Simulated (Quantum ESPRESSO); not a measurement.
**Workfunction calculation of W3N4 (part 1 of 2)**

- system: W3N4 (slab, 7 atoms in the cell)
- method: Kohn-Sham DFT of a periodic cell, PBE, PseudoDojo 0.4.1 SR PBE standard, no spin polarisation (Quantum ESPRESSO 7.5)

The structure derives from an entry of the Crystallography Open Database.

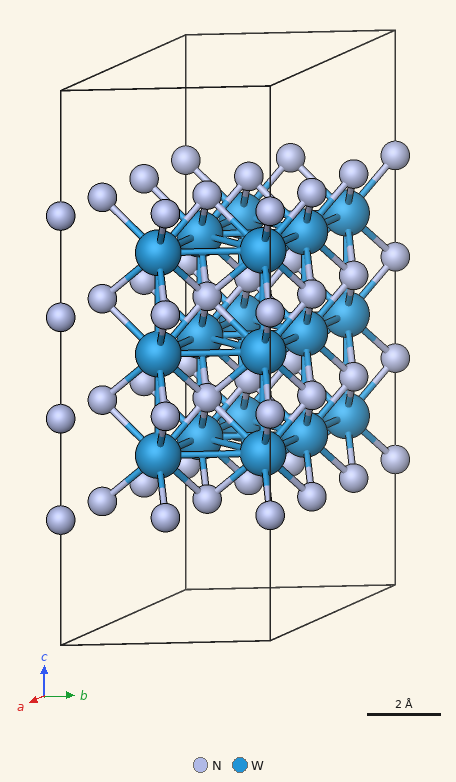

**Figure 1.** The structure as given in the input (ball-and-stick view of the 3 × 2 repeat of the cell, with the vacuum cut short, seen slightly off an axis).

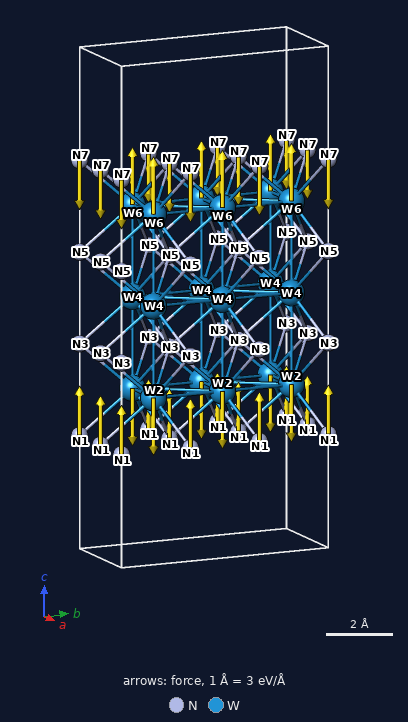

**Figure 2.** Forces on the atoms as yellow arrows (ball-and-stick view of the 2 × 3 repeat of the cell, with the vacuum cut short, seen slightly off an axis; atoms are numbered from 1 in the order of the input). The largest act on W2, W6 (5.42 eV/Å); N1, N7 (4.64 eV/Å). The geometry is not a stationary point of this energy.

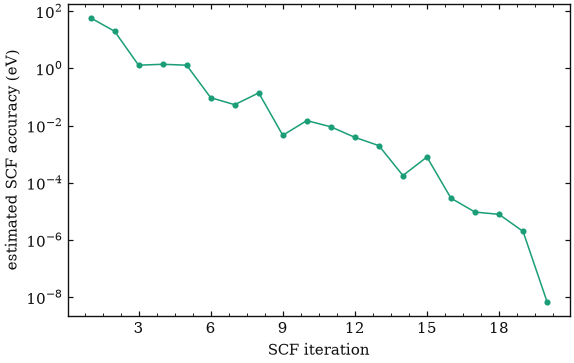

**Figure 3.** Convergence of the self-consistent field: estimated SCF accuracy against the iteration. The field takes 20 iterations in all.

The input that produced these results follows, with the program's output.

Input
```
&CONTROL
  calculation = 'scf'
  prefix = 'pwscf'
  outdir = './tmp'
  pseudo_dir = './pseudo'
  tprnfor = .true.
  disk_io = 'low'
/
&SYSTEM
  ibrav = 0
  nat = 7
  ntyp = 2
  ecutwfc = 84
  nbnd = 42
  occupations = 'smearing'
  smearing = 'fd'
  degauss = 0.00367493
/
&ELECTRONS
  conv_thr = 7d-09
  electron_maxstep = 150
  mixing_beta = 0.3
  mixing_mode = 'local-TF'
/
ATOMIC_SPECIES
N     14.0070 N.upf
W    183.8400 W.upf
CELL_PARAMETERS angstrom
   2.8899985204    0.0000000000    0.0000000000
  -1.4449992602    2.5028121356    0.0000000000
   0.0000000000    0.0000000000   23.4900000000
ATOMIC_POSITIONS crystal
N      0.0000000000    0.0000000000    0.3192848020
W      0.3333333333    0.6666666666    0.3795232014
N      0.0000000000    0.0000000000    0.4397616007
W      0.3333333333    0.6666666666    0.5000000000
N      0.0000000000    0.0000000000    0.5602383993
W      0.3333333333    0.6666666666    0.6204767986
N      0.0000000000    0.0000000000    0.6807151980
K_POINTS automatic
11 11 1 0 0 0
```

File pp_density.in
```
&INPUTPP
  prefix = 'pwscf'
  outdir = './tmp'
  filplot = 'density.dat'
  plot_num = 0
/
&PLOT
  nfile = 1
  filepp(1) = 'density.dat'
  iflag = 3
  output_format = 6
  fileout = 'density.cube'
/
```

File pp_potential.in
```
&INPUTPP
  prefix = 'pwscf'
  outdir = './tmp'
  filplot = 'potential.dat'
  plot_num = 11
/
&PLOT
  nfile = 1
  filepp(1) = 'potential.dat'
  iflag = 3
  output_format = 6
  fileout = 'potential.cube'
/
```

File pp_elf.in
```
&INPUTPP
  prefix = 'pwscf'
  outdir = './tmp'
  filplot = 'elf.dat'
  plot_num = 8
/
&PLOT
  nfile = 1
  filepp(1) = 'elf.dat'
  iflag = 3
  output_format = 6
  fileout = 'elf.cube'
/
```

Launched with:
```bash
OMP_NUM_THREADS=1 pw.x -in pw.in > pw.out
OMP_NUM_THREADS=1 pp.x -in pp_density.in > pp_density.out
OMP_NUM_THREADS=1 pp.x -in pp_potential.in > pp_potential.out
OMP_NUM_THREADS=1 pp.x -in pp_elf.in > pp_elf.out
```

The program's output
```
This program is part of the open-source Quantum ESPRESSO suite
     for quantum simulation of materials; please cite
         "P. Giannozzi et al., J. Phys.:Condens. Matter 21 395502 (2009);
         "P. Giannozzi et al., J. Phys.:Condens. Matter 29 465901 (2017);
         "P. Giannozzi et al., J. Chem. Phys. 152 154105 (2020);
          URL
     in publications or presentations arising from this work. More details at

     Message from routine setup:
     using ibrav=0 with symmetry is DISCOURAGED, use correct ibrav instead

     G-vector sticks info
     --------------------
     sticks:   dense  smooth     PW     G-vecs:    dense   smooth      PW
     Sum         685     685    199               119143   119143   18865

     Using Slab Decomposition

     bravais-lattice index     =            0
     lattice parameter (alat)  =       5.4613  a.u.
     unit-cell volume          =    1146.5830 (a.u.)^3
     number of atoms/cell      =            7
     number of atomic types    =            2
     number of electrons       =        62.00
     number of Kohn-Sham states=           42
     kinetic-energy cutoff     =      84.0000  Ry
     charge density cutoff     =     336.0000  Ry
     scf convergence threshold =      7.0E-09
     mixing beta               =       0.3000
     number of iterations used =            8  local-TF  mixing
     Exchange-correlation= PBE
                           (   1   4   3   4   0   0   0)

     celldm(1)=   5.461306  celldm(2)=   0.000000  celldm(3)=   0.000000
     celldm(4)=   0.000000  celldm(5)=   0.000000  celldm(6)=   0.000000

     crystal axes: (cart. coord. in units of alat)
               a(1) = (   1.000000   0.000000   0.000000 )
               a(2) = (  -0.500000   0.866025   0.000000 )
               a(3) = (   0.000000   0.000000   8.128032 )

     reciprocal axes: (cart. coord. in units 2 pi/alat)
               b(1) = (  1.000000  0.577350 -0.000000 )
               b(2) = (  0.000000  1.154701  0.000000 )
               b(3) = (  0.000000 -0.000000  0.123031 )

     PseudoPot. # 1 for N  read from file:
     N.upf
     Pseudo is Norm-conserving + core correction, Zval =  5.0
     Generated using ONCVPSP code by D. R. Hamann
     Using radial grid of 1058 points,  4 beta functions with:
                l(1) =   0
                l(2) =   0
                l(3) =   1
                l(4) =   1

     PseudoPot. # 2 for W  read from file:
     W.upf
     Pseudo is Norm-conserving + core correction, Zval = 14.0
     Generated using ONCVPSP code by D. R. Hamann
     Using radial grid of 1396 points,  8 beta functions with:
                l(1) =   0
                l(2) =   0
                l(3) =   1
                l(4) =   1
                l(5) =   2
                l(6) =   2
                l(7) =   3
                l(8) =   3

     atomic species   valence    mass     pseudopotential
     N                 5.00    14.00700     N ( 1.00)
     W                14.00   183.84000     W ( 1.00)

     12 Sym. Ops. (no inversion) found

   Cartesian axes

     site n.     atom                  positions (alat units)
         1        N      tau(   1) = (   0.0000000   0.0000000   2.5951570  )
         2        W      tau(   2) = (   0.0000000   0.5773503   3.0847767  )
         3        N      tau(   3) = (   0.0000000   0.0000000   3.5743963  )
         4        W      tau(   4) = (   0.0000000   0.5773503   4.0640159  )
         5        N      tau(   5) = (   0.0000000   0.0000000   4.5536355  )
         6        W      tau(   6) = (   0.0000000   0.5773503   5.0432552  )
         7        N      tau(   7) = (   0.0000000   0.0000000   5.5328748  )

     number of k points=    16  Fermi-Dirac smearing, width (Ry)=  0.0037
                       cart. coord. in units 2pi/alat
        k(    1) = (   0.0000000   0.0000000   0.0000000), wk =   0.0165289
        k(    2) = (   0.0000000   0.1049728   0.0000000), wk =   0.0991736
        k(    3) = (   0.0000000   0.2099456   0.0000000), wk =   0.0991736
        k(    4) = (   0.0000000   0.3149183   0.0000000), wk =   0.0991736
        k(    5) = (   0.0000000   0.4198911   0.0000000), wk =   0.0991736
        k(    6) = (   0.0000000   0.5248639   0.0000000), wk =   0.0991736
        k(    7) = (   0.0909091   0.1574592   0.0000000), wk =   0.0991736
        k(    8) = (   0.0909091   0.2624319   0.0000000), wk =   0.1983471
        k(    9) = (   0.0909091   0.3674047   0.0000000), wk =   0.1983471
        k(   10) = (   0.0909091   0.4723775   0.0000000), wk =   0.1983471
        k(   11) = (   0.0909091   0.5773503   0.0000000), wk =   0.0991736
        k(   12) = (   0.1818182   0.3149183   0.0000000), wk =   0.0991736
        k(   13) = (   0.1818182   0.4198911   0.0000000), wk =   0.1983471
        k(   14) = (   0.1818182   0.5248639   0.0000000), wk =   0.1983471
        k(   15) = (   0.2727273   0.4723775   0.0000000), wk =   0.0991736
        k(   16) = (   0.2727273   0.5773503   0.0000000), wk =   0.0991736

     Dense  grid:   119143 G-vectors     FFT dimensions: (  32,  32, 270)

     Initial potential from superposition of free atoms

     starting charge      61.9984, renormalised to      62.0000

     negative rho (up, down):  2.779E-05 0.000E+00
     Starting wfcs are   46 randomized atomic wfcs

     Self-consistent Calculation

     iteration #  1     ecut=    84.00 Ry     beta= 0.30
     Davidson diagonalization with overlap
     ethr =  1.00E-02,  avg # of iterations =  2.1

     negative rho (up, down):  1.337E-03 0.000E+00

     total energy              =    -538.05601373 Ry
     estimated scf accuracy    <       4.33386780 Ry

     iteration #  2     ecut=    84.00 Ry     beta= 0.30
     Davidson diagonalization with overlap
     ethr =  6.99E-03,  avg # of iterations =  1.0

     negative rho (up, down):  5.178E-03 0.000E+00

     total energy              =    -537.90433959 Ry
     estimated scf accuracy    <       1.47158071 Ry

     iteration #  3     ecut=    84.00 Ry     beta= 0.30
     Davidson diagonalization with overlap
     ethr =  2.37E-03,  avg # of iterations =  2.0

     negative rho (up, down):  4.432E-03 0.000E+00

     total energy              =    -538.04496450 Ry
     estimated scf accuracy    <       0.09383546 Ry

     iteration #  4     ecut=    84.00 Ry     beta= 0.30
     Davidson diagonalization with overlap
     ethr =  1.51E-04,  avg # of iterations =  4.6

     negative rho (up, down):  5.148E-03 0.000E+00

     total energy              =    -538.07389646 Ry
     estimated scf accuracy    <       0.10273128 Ry

     iteration #  5     ecut=    84.00 Ry     beta= 0.30
     Davidson diagonalization with overlap
     ethr =  1.51E-04,  avg # of iterations =  1.1

     negative rho (up, down):  6.558E-03 0.000E+00

     total energy              =    -538.06665901 Ry
     estimated scf accuracy    <       0.09297205 Ry

     iteration #  6     ecut=    84.00 Ry     beta= 0.30
     Davidson diagonalization with overlap
     ethr =  1.50E-04,  avg # of iterations =  1.0

     negative rho (up, down):  6.797E-03 0.000E+00

     total energy              =    -538.06961928 Ry
     estimated scf accuracy    <       0.00698254 Ry

     iteration #  7     ecut=    84.00 Ry     beta= 0.30
     Davidson diagonalization with overlap
     ethr =  1.13E-05,  avg # of iterations =  7.2

     negative rho (up, down):  6.586E-03 0.000E+00

     total energy              =    -538.07061698 Ry
     estimated scf accuracy    <       0.00393220 Ry

     iteration #  8     ecut=    84.00 Ry     beta= 0.30
     Davidson diagonalization with overlap
     ethr =  6.34E-06,  avg # of iterations =  2.6

     negative rho (up, down):  6.175E-03 0.000E+00

     total energy              =    -538.06989265 Ry
     estimated scf accuracy    <       0.01063432 Ry

     iteration #  9     ecut=    84.00 Ry     beta= 0.30
     Davidson diagonalization with overlap
     ethr =  6.34E-06,  avg # of iterations =  1.6

     negative rho (up, down):  5.649E-03 0.000E+00

     total energy              =    -538.07038116 Ry
     estimated scf accuracy    <       0.00034049 Ry

     iteration # 10     ecut=    84.00 Ry     beta= 0.30
     Davidson diagonalization with overlap
     ethr =  5.49E-07,  avg # of iterations =  4.6

     negative rho (up, down):  3.096E-03 0.000E+00

     total energy              =    -538.06996179 Ry
     estimated scf accuracy    <       0.00108110 Ry

     iteration # 11     ecut=    84.00 Ry     beta= 0.30
     Davidson diagonalization with overlap
     ethr =  5.49E-07,  avg # of iterations =  3.7

     negative rho (up, down):  2.449E-03 0.000E+00

     total energy              =    -538.07024156 Ry
     estimated scf accuracy    <       0.00067094 Ry

     iteration # 12     ecut=    84.00 Ry     beta= 0.30
     Davidson diagonalization with overlap
     ethr =  5.49E-07,  avg # of iterations =  1.0

     negative rho (up, down):  1.146E-03 0.000E+00

     total energy              =    -538.07008987 Ry
     estimated scf accuracy    <       0.00028919 Ry

     iteration # 13     ecut=    84.00 Ry     beta= 0.30
     Davidson diagonalization with overlap
     ethr =  4.66E-07,  avg # of iterations =  2.5

     negative rho (up, down):  9.627E-04 0.000E+00

     total energy              =    -538.07016346 Ry
     estimated scf accuracy    <       0.00014521 Ry

     iteration # 14     ecut=    84.00 Ry     beta= 0.30
     Davidson diagonalization with overlap
     ethr =  2.34E-07,  avg # of iterations =  1.0

     negative rho (up, down):  3.329E-04 0.000E+00

     total energy              =    -538.07015940 Ry
     estimated scf accuracy    <       0.00001307 Ry

     iteration # 15     ecut=    84.00 Ry     beta= 0.30
     Davidson diagonalization with overlap
     ethr =  2.11E-08,  avg # of iterations =  4.4

     negative rho (up, down):  9.491E-05 0.000E+00

     total energy              =    -538.07015231 Ry
     estimated scf accuracy    <       0.00005848 Ry

     iteration # 16     ecut=    84.00 Ry     beta= 0.30
     Davidson diagonalization with overlap
     ethr =  2.11E-08,  avg # of iterations =  3.0

     negative rho (up, down):  6.143E-05 0.000E+00

     total energy              =    -538.07015900 Ry
     estimated scf accuracy    <       0.00000211 Ry

     iteration # 17     ecut=    84.00 Ry     beta= 0.30
     Davidson diagonalization with overlap
     ethr =  3.40E-09,  avg # of iterations =  3.9

     negative rho (up, down):  1.120E-05 0.000E+00

     total energy              =    -538.07015905 Ry
     estimated scf accuracy    <       0.00000070 Ry

     iteration # 18     ecut=    84.00 Ry     beta= 0.30
     Davidson diagonalization with overlap
     ethr =  1.13E-09,  avg # of iterations =  1.5

     negative rho (up, down):  3.188E-06 0.000E+00

     total energy              =    -538.07015874 Ry
     estimated scf accuracy    <       0.00000058 Ry

     iteration # 19     ecut=    84.00 Ry     beta= 0.30
     Davidson diagonalization with overlap
     ethr =  9.36E-10,  avg # of iterations =  3.2

     negative rho (up, down):  2.159E-06 0.000E+00

     total energy              =    -538.07015892 Ry
     estimated scf accuracy    <       0.00000015 Ry

     iteration # 20     ecut=    84.00 Ry     beta= 0.30
     Davidson diagonalization with overlap
     ethr =  2.42E-10,  avg # of iterations =  2.2

     End of self-consistent calculation
```

The Quantum ESPRESSO run behind this took 4.2 min (wall time) on one thread of Arm Neoverse V2. The host was shared with other jobs, which can slow a run.
